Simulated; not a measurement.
**Single-point calculation, with input and output: Cu5O6**

- system: Cu5O6 (slab, 11 atoms in the cell)
- method: DFT, PBE, plane waves, PAW, no spin polarisation

The structure derives from a Materials Project entry.

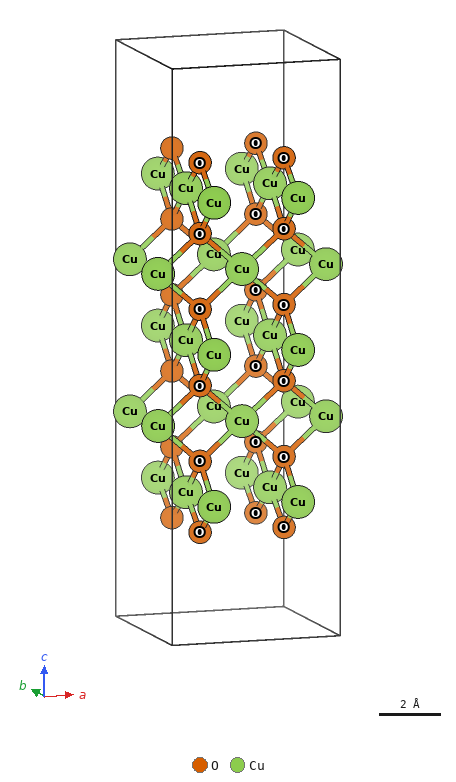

The input geometry (ball-and-stick view of the 2 × 2 repeat of the cell, with the vacuum cut short, seen slightly off an axis). An atom can appear more than once, as a periodic image. Near neighbours in the periodic cell (some may lie outside the picture): O has 2 Cu at 1.84 Å; Cu has 4 O at 1.84 to 1.96 Å; O has 4 Cu at 1.95 to 1.96 Å.

Input:
```yaml
crystal:
  lattice:
    - [2.948703264, 0.0, 0.0]
    - [-0.0081921837, 2.9486918841, 0.0]
    - [0.0, 0.0, 27.8781552921]
  atoms:
    - { symbol: O, position: [0.5, 0.5, 0.2756908357] }
    - { symbol: Cu, position: [0.5, 0.0, 0.3154628322] }
    - { symbol: O, position: [0.5, 0.5, 0.3617148118] }
    - { symbol: Cu, position: [0.0, 0.5, 0.4076780367] }
    - { symbol: O, position: [0.5, 0.5, 0.4537580353] }
    - { symbol: Cu, position: [0.5, 0.0, 0.4999999994] }
    - { symbol: O, position: [0.5, 0.5, 0.546241964] }
    - { symbol: Cu, position: [0.0, 0.5, 0.592321963] }
    - { symbol: O, position: [0.5, 0.5, 0.6382851884] }
    - { symbol: Cu, position: [0.5, 0.0, 0.6845371686] }
    - { symbol: O, position: [0.5, 0.5, 0.7243091648] }
  symmetry: { detect: false }
basis:
  ecutwfc: 420
kpoints:
  mp_grid: { grid: [12, 12, 1] }
hamiltonian:
  xc: pbe
scf:
  occupations: { method: gaussian, width: 0.1 }
  initial_density: { chi_scale: 0.3 }
output:
  forces: true
  eigenvalues: true
efield:
  axis: 3
  dipole_correction: true
  ramp_width: 0.04
```

Hardware: 2 threads of Arm Neoverse V1, 24 GiB of memory available, shared host.

Launch command:
```bash
dft run input.yaml --threads 2 --pin off --max-ram 5120MiB --backend cpu --events-out ev --progress --plain --runs-dir out
```

Log:
```
Engine: dft, aarch64-unknown-linux-gnu
Pseudopotentials: kind: paw
Pseudopotential: O, paw, valence charge 6, recommended cutoff 420 eV (normal), O.paw
Pseudopotential: Cu, paw, valence charge 19, recommended cutoff 420 eV (normal), Cu.paw
Functional definition: PBE
  parameter kappa = 0.804
  parameter beta = 0.06672455060314922
  exchange = pbe_x(kappa = kappa, mu = beta*pi^2/3)
  correlation = pbe_c(beta = beta)
Crystal: 11 atoms, lattice volume = 242.395 Å³
Basis set: ecut = 420 eV, 4617 PW (Γ), exchange–correlation on 40×40×384 points (8 copies of the dense FFT grid, shifted against one another)
Bands: 79, of which v1, the nominal top of the filled ones, is band 66 counted from 1 (65 counted from 0)
Symmetry: 1 space group operations
k-points: 74 of 144 (time reversal used)
Non-local potential: O, projectors of the file, l = 0: 2, l = 1: 2, l = 2: 1
Non-local potential: Cu, projectors of the file, l = 0: 3, l = 1: 2, l = 2: 3, l = 3: 1
PAW form: soft (Blöchl's): semilocal exchange-correlation on the pseudo side does not see the compensation charge
PAW one-centre angular grid: O, 110 points (default); XC on 64 Gauss nodes
PAW one-centre angular grid: Cu, 590 points (default); XC on 64 Gauss nodes
Initial density: superposition of atomic densities (chi_scale 0.3, normalization cell, long waves kept whole (reshape's long-wave potential 14.48 eV rms))
Initial wavefunctions: pseudopotential atomic-orbital guess
Functional: x = pbe(κ = 0.804, μ = 0.2195149727645171), c = pbe(β = 0.06672455060314922)
SCF iter   1: F=—  HF=-36847.212493 eV  |F-HF|=—  |Δ(HF+E_count)|=         —  Δρ=5.03e-1  dr2=4.92e3  ethr=3.10e-3  p=-0.000 e·Å  D=-3.68e-9 V/Å  ΔV_dip=0.00 eV  dr2_dipole=2.20e-11  V_vac-E_F(+/−)=28.90/28.90 eV  ⟨swp⟩=18.6  Hψ=48936  notcnv=0  defer=79
efield: sawtooth ramp at fractional position 0.9800 (placed from the atoms, in the widest stretch of the axis that holds none; the zero of the levels goes with the place), width 0.0400; the density the first Hamiltonian is built on has a dipole p = -0.000 e·Å; the dipole correction subtracts the counter field D = -3.68e-9 V/Å, which shifts the + side's vacuum level by +0.00 eV against the − side's; the planar-averaged density in the ramp window peaks in size at 3.8e-5 e/Å³
preconditioner: auto → LDOS  [metal: Δε(μ)=0.012 eV  Ē_g=16.588 eV  σ=0.100 eV  W_gap=0.07  n_scr=64 (ndim 8)  ℏωp=22.8 eV  f_vac=0.482  D(μ)=2.92/eV (n_scr^D=12)  β→1.0]
SCF iter   2: F=—  HF=-43928.966007 eV  |F-HF|=—  |Δ(HF+E_count)|=    7.08e3  Δρ=2.56e0  dr2=2.75e5  ethr=3.10e-3  p=0.001 e·Å  D=3.84e-4 V/Å  ΔV_dip=-0.01 eV  dr2_dipole=1.01e-4  V_vac-E_F(+/−)=-27.94/-27.93 eV  ⟨swp⟩=39.0  Hψ=219584  notcnv=11  defer=914  recentre
SCF iter   3: F=—  HF=-36617.239334 eV  |F-HF|=—  |Δ(HF+E_count)|=    7.31e3  Δρ=3.62e-1  dr2=9.78e2  ethr=3.10e-3  p=-0.000 e·Å  D=-7.04e-6 V/Å  ΔV_dip=0.00 eV  dr2_dipole=1.08e-3  V_vac-E_F(+/−)=17.97/17.97 eV  ⟨swp⟩=22.9  Hψ=143145  notcnv=0  defer=412
SCF iter   4: F=—  HF=-36567.279203 eV  |F-HF|=—  |Δ(HF+E_count)|=    5.00e1  Δρ=2.11e-1  dr2=2.74e2  ethr=3.10e-3  p=0.001 e·Å  D=7.81e-4 V/Å  ΔV_dip=-0.02 eV  dr2_dipole=1.52e-1  V_vac-E_F(+/−)=52.13/52.38 eV  ⟨swp⟩=11.6  Hψ=29266  notcnv=0  defer=446
SCF iter   5: F=—  HF=-36571.536088 eV  |F-HF|=—  |Δ(HF+E_count)|=    4.26e0  Δρ=1.51e-1  dr2=9.23e1  ethr=3.10e-3  p=0.003 e·Å  D=2.57e-3 V/Å  ΔV_dip=-0.07 eV  dr2_dipole=2.13e-3  V_vac-E_F(+/−)=78.83/79.31 eV  ⟨swp⟩=9.7  Hψ=25722  notcnv=0  defer=469
SCF iter   6: F=—  HF=-36545.689970 eV  |F-HF|=—  |Δ(HF+E_count)|=    2.58e1  Δρ=1.26e-1  dr2=1.26e2  ethr=3.10e-3  p=-0.005 e·Å  D=-3.72e-3 V/Å  ΔV_dip=0.10 eV  dr2_dipole=1.64e0  V_vac-E_F(+/−)=56.36/56.53 eV  ⟨swp⟩=7.4  Hψ=20374  notcnv=0  defer=418
SCF iter   7: F=—  HF=-36540.333753 eV  |F-HF|=—  |Δ(HF+E_count)|=    5.36e0  Δρ=7.96e-2  dr2=5.11e1  ethr=3.10e-3  p=-0.003 e·Å  D=-1.90e-3 V/Å  ΔV_dip=0.05 eV  dr2_dipole=6.79e-2  V_vac-E_F(+/−)=54.02/54.25 eV  ⟨swp⟩=6.2  Hψ=15650  notcnv=0  defer=409
SCF iter   8: F=—  HF=-36527.985556 eV  |F-HF|=—  |Δ(HF+E_count)|=    1.23e1  Δρ=7.11e-2  dr2=3.92e1  ethr=3.10e-3  p=-0.001 e·Å  D=-9.77e-4 V/Å  ΔV_dip=0.03 eV  dr2_dipole=8.13e-2  V_vac-E_F(+/−)=37.07/37.22 eV  ⟨swp⟩=4.9  Hψ=13585  notcnv=0  defer=402
SCF iter   9: F=—  HF=-36523.485747 eV  |F-HF|=—  |Δ(HF+E_count)|=    4.50e0  Δρ=4.01e-2  dr2=8.22e0  ethr=3.10e-3  p=-0.002 e·Å  D=-1.30e-3 V/Å  ΔV_dip=0.04 eV  dr2_dipole=4.98e-2  V_vac-E_F(+/−)=28.31/28.40 eV  ⟨swp⟩=3.6  Hψ=8857  notcnv=0  defer=360
SCF iter  10: F=—  HF=-36520.411632 eV  |F-HF|=—  |Δ(HF+E_count)|=    3.07e0  Δρ=5.91e-2  dr2=2.25e1  ethr=3.10e-3  p=-0.000 e·Å  D=-2.35e-4 V/Å  ΔV_dip=0.01 eV  dr2_dipole=1.40e-2  V_vac-E_F(+/−)=12.42/12.44 eV  ⟨swp⟩=3.9  Hψ=10034  notcnv=0  defer=372  recentre
SCF iter  11: F=—  HF=-36520.247282 eV  |F-HF|=—  |Δ(HF+E_count)|=   1.64e-1  Δρ=2.75e-2  dr2=4.53e0  ethr=3.10e-3  p=-0.000 e·Å  D=-2.02e-4 V/Å  ΔV_dip=0.01 eV  dr2_dipole=8.86e-3  V_vac-E_F(+/−)=15.18/15.22 eV  ⟨swp⟩=2.8  Hψ=7474  notcnv=0  defer=356
SCF iter  12: F=—  HF=-36519.787225 eV  |F-HF|=—  |Δ(HF+E_count)|=   4.60e-1  Δρ=1.48e-2  dr2=5.58e-1  ethr=3.10e-3  p=0.001 e·Å  D=6.25e-4 V/Å  ΔV_dip=-0.02 eV  dr2_dipole=1.37e-4  V_vac-E_F(+/−)=8.46/8.48 eV  ⟨swp⟩=2.9  Hψ=7061  notcnv=0  defer=376
SCF iter  13: F=—  HF=-36519.790261 eV  |F-HF|=—  |Δ(HF+E_count)|=   3.04e-3  Δρ=1.45e-2  dr2=5.01e-1  ethr=4.26e-4  p=0.001 e·Å  D=7.36e-4 V/Å  ΔV_dip=-0.02 eV  dr2_dipole=3.10e-2  V_vac-E_F(+/−)=8.55/8.58 eV  ⟨swp⟩=2.8  Hψ=9615  notcnv=0  defer=368
SCF iter  14: F=—  HF=-36519.752931 eV  |F-HF|=—  |Δ(HF+E_count)|=   3.73e-2  Δρ=5.02e-3  dr2=2.14e-1  ethr=3.83e-4  p=0.001 e·Å  D=4.64e-4 V/Å  ΔV_dip=-0.01 eV  dr2_dipole=6.22e-3  V_vac-E_F(+/−)=8.36/8.37 eV  ⟨swp⟩=2.2  Hψ=6127  notcnv=0  defer=361
SCF iter  15: F=—  HF=-36519.753280 eV  |F-HF|=—  |Δ(HF+E_count)|=   3.49e-4  Δρ=3.16e-3  dr2=2.39e-2  ethr=1.63e-4  p=0.000 e·Å  D=4.08e-5 V/Å  ΔV_dip=-0.00 eV  dr2_dipole=5.04e-5  V_vac-E_F(+/−)=8.21/8.21 eV  ⟨swp⟩=1.4  Hψ=5632  notcnv=0  defer=364
SCF iter  16: F=—  HF=-36519.751854 eV  |F-HF|=—  |Δ(HF+E_count)|=   1.43e-3  Δρ=1.16e-3  dr2=4.24e-3  ethr=1.83e-5  p=0.000 e·Å  D=1.78e-5 V/Å  ΔV_dip=-0.00 eV  dr2_dipole=1.52e-4  V_vac-E_F(+/−)=8.26/8.26 eV  ⟨swp⟩=1.5  Hψ=5784  notcnv=0  defer=362
SCF iter  17: F=—  HF=-36519.751771 eV  |F-HF|=—  |Δ(HF+E_count)|=   8.25e-5  Δρ=6.58e-4  dr2=1.98e-3  ethr=3.23e-6  p=0.000 e·Å  D=1.86e-5 V/Å  ΔV_dip=-0.00 eV  dr2_dipole=2.81e-5  V_vac-E_F(+/−)=8.25/8.26 eV  ⟨swp⟩=1.8  Hψ=6525  notcnv=0  defer=361
SCF iter  18: F=—  HF=-36519.751771 eV  |F-HF|=—  |Δ(HF+E_count)|=   2.43e-7  Δρ=1.90e-4  dr2=1.69e-4  ethr=1.51e-6  p=0.000 e·Å  D=1.47e-6 V/Å  ΔV_dip=-0.00 eV  dr2_dipole=2.30e-6  V_vac-E_F(+/−)=8.25/8.25 eV  ⟨swp⟩=1.5  Hψ=5950  notcnv=0  defer=361
SCF iter  19: F=—  HF=-36519.751801 eV  |F-HF|=—  |Δ(HF+E_count)|=   3.01e-5  Δρ=1.08e-4  dr2=3.49e-5  ethr=1.29e-7  p=0.000 e·Å  D=1.03e-6 V/Å  ΔV_dip=-0.00 eV  dr2_dipole=1.85e-9  V_vac-E_F(+/−)=8.25/8.25 eV  ⟨swp⟩=1.9  Hψ=7390  notcnv=0  defer=361
SCF iter  20: F=—  HF=-36519.751475 eV  |F-HF|=—  |Δ(HF+E_count)|=   3.26e-4  Δρ=3.22e-5  dr2=3.46e-6  ethr=2.67e-8  p=0.000 e·Å  D=3.05e-8 V/Å  ΔV_dip=-0.00 eV  dr2_dipole=3.06e-9  V_vac-E_F(+/−)=8.25/8.25 eV  ⟨swp⟩=2.0  Hψ=7022  notcnv=0  defer=361
SCF iter  21: F=—  HF=-36519.751476 eV  |F-HF|=—  |Δ(HF+E_count)|=   9.37e-7  Δρ=1.33e-5  dr2=7.24e-7  ethr=2.64e-9  p=0.000 e·Å  D=5.98e-7 V/Å  ΔV_dip=-0.00 eV  dr2_dipole=1.60e-7  V_vac-E_F(+/−)=8.25/8.25 eV  ⟨swp⟩=2.2  Hψ=7640  notcnv=0  defer=361
iter 22 met the thresholds in force, and the SCF goes on: an eigenvalue changes by 12.46 meV, over its tolerance of 10.00 meV (output.eigenvalues, Limitations)
SCF iter  22: F=-36519.751477 eV  HF=-36519.751477 eV  |F-HF|=1.49e-7  |Δ(HF+E_count)|=   3.39e-7  Δρ=6.42e-6  dr2=9.27e-8  ethr=7.63e-11  p=0.000 e·Å  D=3.45e-7 V/Å  ΔV_dip=-0.00 eV  dr2_dipole=1.06e-9  V_vac-E_F(+/−)=8.25/8.25 eV  ⟨swp⟩=24.5  Hψ=42869  notcnv=0
SCF iter  23: F=-36519.751477 eV  HF=-36519.751477 eV  |F-HF|=1.27e-8  |Δ(HF+E_count)|=   1.65e-7  Δρ=3.24e-6  dr2=4.21e-8  ethr=7.08e-11  p=0.000 e·Å  D=2.36e-7 V/Å  ΔV_dip=-0.00 eV  dr2_dipole=1.24e-8  V_vac-E_F(+/−)=8.25/8.25 eV  ⟨swp⟩=5.5  Hψ=20214  notcnv=0
SCF 1 converged in 23 iterations: F = -36519.751477 eV  dr2 = 4.21e-8
  greatest PAW one-centre occupation: 1.000 electrons in one spin orbital (limit 2), on the Cu atom at site 5 (counted from 0), in its partial waves of l = 0
```

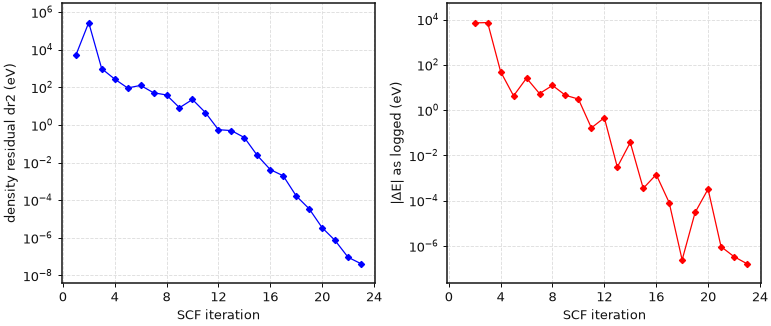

Convergence of the self-consistent field: density residual dr2 and size of the energy change against the SCF iteration. The residual falls unevenly and jumps up by a factor of two or more 2 times on the way down.

```
SCF converged after 23 iterations
an eigenvalue changed by more than its tolerance at an iteration that met the thresholds in force, so the SCF went on 1 time: the last check found none over its tolerance
Free energy (F): -36519.751477 eV
Harris-Foulkes:  -36519.751477 eV  (|F-HF|=1.27e-8)
Internal energy: -36519.710553 eV  (E = F + TS)
E sigma→0 (E₀):  -36519.731015 eV
Entropy (-TS):   -0.040924 eV (-3.720 meV/atom)
Fermi energy:    0.774984 eV
Dipole field:    D = 0.000136 V/Å  (p = 0.000183 e·Å, saw-weighted, corrected)
Work function:   Φ+ = 8.2495 eV   Φ− = 8.2534 eV
Levels:          The Fermi level and band energies are counted from a zero that moves with the ramp; work functions are not
--- Per-component energies (eV) ---
  E_band       = -3610.606663
  E_kinetic    = 2517.689327
  E_local      = -252062.252031  (includes V_loc(G=0)·N_el)
  E_nonlocal   = 2222.094889
  E_hartree    = 123632.051301
  E_xc         = -880.071340
  E_vxc        = -1128.664417  (∫ρ·V_xc dr)
  E_paw        = -9235.590223  (= ΣΔE_a)
  E_vpaw       = -2423.631020  (= ΣTr[D̂ρ^β])
  E_aug_tail   = 0.015982  (compensation charges beyond the density's cutoff)
  E_efield     = 0.000000  (sawtooth field / dipole correction)
  E_vefield    = 0.000000  (∫n·V_field dr)
  E_ewald      = 97286.351543
  E_smearing   = -0.040924  (= −TS)
  E_closure    = 0.000000  (closes the sum)
  Σ components = -36519.751477   (vs F -36519.751477, Δ=0.00e0)
--- Forces (eV/Å), atoms counted from 1 ---
  atom   1  O      0.00000001     0.00000001     0.00018546
  atom   2  Cu     0.00000002     0.00000002    -0.00095440
  atom   3  O      0.00000001     0.00000002     0.00156630
  atom   4  Cu    -0.00000000    -0.00000002    -0.00156811
  atom   5  O     -0.00000000     0.00000001     0.00182933
  atom   6  Cu     0.00000000    -0.00000001    -0.00082778
  atom   7  O     -0.00000001    -0.00000001    -0.00100317
  atom   8  Cu    -0.00000000     0.00000001     0.00035000
  atom   9  O      0.00000000     0.00000000    -0.00115034
  atom  10  Cu    -0.00000001     0.00000000     0.00047396
  atom  11  O      0.00000000     0.00000000    -0.00013304
  max |Σ_I F_I| component: 1.23e-3 eV/Å
--- Band table (eV; the first three rows and the last of 74) ---
  k-point 0: bands = ["-112.3414", "-112.3414", "-111.9279", "-111.9279", "-111.8498", "-69.9440", "-69.9440", "-69.8714", "-69.8714", "-69.4321", "-69.4321", "-69.3805", "-69.3804", "-69.3377", "-69.3077", "-69.2310", "-69.2309", "-69.0799", "-69.0799", "-69.0157", "-18.9186", "-18.7075", "-18.3081", "-17.8791", "-16.4378", "-16.4328", "-6.9578", "-6.1262", "-4.9611", "-4.8274", "-4.8271", "-4.6385", "-4.6226", "-4.5574", "-3.7941", "-3.0341", "-2.9798", "-2.9489", "-2.8689", "-2.6271", "-2.5547", "-2.4913", "-2.4869", "-2.4745", "-2.4504", "-2.3606", "-1.9648", "-1.8532", "-1.7583", "-1.7582", "-1.7346", "-1.5841", "-1.5499", "-1.5382", "-1.4511", "-1.4149", "-1.2100", "-1.1861", "-1.0826", "-0.8267", "-0.2852", "-0.2307", "0.4044", "0.4985", "1.1890", "1.2108", "1.4283", "1.9188", "1.9470", "2.6943", "3.6627", "4.6500", "5.6682", "7.1119", "7.7494", "8.7338", "9.1205", "9.4547", "10.2906"]
  k-point 1: bands = ["-112.3414", "-112.3414", "-111.9279", "-111.9279", "-111.8498", "-69.9448", "-69.9448", "-69.8713", "-69.8713", "-69.4321", "-69.4320", "-69.3804", "-69.3804", "-69.3385", "-69.3076", "-69.2309", "-69.2309", "-69.0805", "-69.0805", "-69.0156", "-18.8847", "-18.6787", "-18.2752", "-17.8623", "-16.4236", "-16.4190", "-6.9105", "-6.1263", "-4.9565", "-4.7946", "-4.7454", "-4.6259", "-4.6195", "-4.6126", "-3.7282", "-3.3415", "-3.0720", "-3.0075", "-2.8978", "-2.8783", "-2.6483", "-2.5353", "-2.4956", "-2.4456", "-2.3494", "-2.1966", "-2.0387", "-2.0107", "-1.7357", "-1.6642", "-1.6433", "-1.5679", "-1.5534", "-1.5384", "-1.3991", "-1.3973", "-1.2827", "-1.1807", "-1.0628", "-0.8449", "-0.2406", "-0.1996", "0.4611", "0.5339", "0.9948", "1.2119", "1.4148", "1.6948", "1.7597", "2.9139", "3.8600", "4.8207", "5.8439", "7.1877", "7.9666", "8.7949", "9.2186", "9.5301", "10.3916"]
  k-point 2: bands = ["-112.3413", "-112.3413", "-111.9278", "-111.9278", "-111.8497", "-69.9470", "-69.9469", "-69.8711", "-69.8710", "-69.4320", "-69.4319", "-69.3803", "-69.3803", "-69.3405", "-69.3074", "-69.2308", "-69.2308", "-69.0822", "-69.0821", "-69.0155", "-18.7907", "-18.5998", "-18.1841", "-17.8158", "-16.3832", "-16.3798", "-6.7775", "-6.1190", "-4.9159", "-4.7624", "-4.6708", "-4.6123", "-4.5915", "-4.5585", "-4.0436", "-3.6846", "-3.5771", "-3.4130", "-2.9393", "-2.9161", "-2.6734", "-2.4729", "-2.4532", "-2.3231", "-2.1819", "-2.1657", "-2.1656", "-2.0056", "-1.7126", "-1.6749", "-1.6118", "-1.5969", "-1.5930", "-1.4757", "-1.4134", "-1.2870", "-1.2448", "-1.1903", "-1.0486", "-0.8989", "-0.2521", "-0.2384", "0.5783", "0.6061", "0.6363", "1.2207", "1.2474", "1.3782", "1.3927", "3.4451", "4.3205", "5.2561", "6.2416", "7.1974", "8.5251", "9.0129", "9.4877", "9.8236", "10.6954"]
  k-point 73: bands = ["-112.3404", "-112.3404", "-111.9269", "-111.9269", "-111.8488", "-69.9551", "-69.9551", "-69.8695", "-69.8694", "-69.4425", "-69.4425", "-69.3785", "-69.3785", "-69.3481", "-69.3058", "-69.2388", "-69.2387", "-69.0882", "-69.0881", "-69.0239", "-17.8713", "-17.7983", "-17.6293", "-17.4638", "-15.9378", "-15.9378", "-5.7102", "-5.6889", "-5.4059", "-5.3706", "-4.9267", "-4.9156", "-4.8160", "-4.7255", "-4.5830", "-4.3979", "-4.1620", "-4.0805", "-3.1656", "-3.0258", "-2.7704", "-2.6300", "-2.3981", "-2.3225", "-2.1979", "-2.1978", "-2.1165", "-2.0356", "-2.0130", "-1.8931", "-1.6544", "-1.5765", "-1.5761", "-1.5040", "-1.4852", "-1.3943", "-1.1888", "-0.6280", "-0.6180", "-0.5610", "-0.5139", "-0.4856", "-0.4201", "-0.1188", "0.1115", "0.1116", "0.7001", "1.5105", "1.8986", "3.1943", "4.0095", "5.1951", "6.4749", "7.5327", "10.6978", "10.7461", "11.0136", "11.8043", "11.9857"]
```

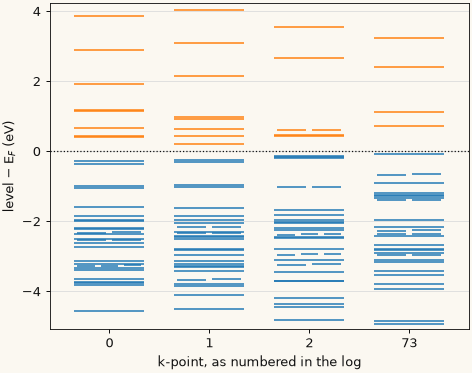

Kohn–Sham levels near the Fermi level (dotted) at the few k-points that the log prints; levels within 0.02 eV of each other stand side by side. The system is metallic on the full mesh.

Key numbers:

```json
{"quantity": "outcome", "value": "converged"}
{"quantity": "electrons treated", "value": "131"}
{"quantity": "free energy", "value": "−36519.7515 eV"}
{"quantity": "Fermi energy", "value": "0.775 eV"}
{"quantity": "gap on the k-point mesh", "value": "none (metallic)"}
{"quantity": "largest force (length of the vector)", "value": "0.002 eV/Å"}
{"quantity": "wall time", "value": "5.5 min (CPU time 11 min)"}
{"quantity": "peak memory", "value": "1.1 GiB"}
```

Notes:

Settings chosen away from the usual ones: crystal.symmetry set to {"detect": false}; scf.initial_density.chi_scale set to 0.3. The run has no spin polarisation, so a magnetic state may lie lower.
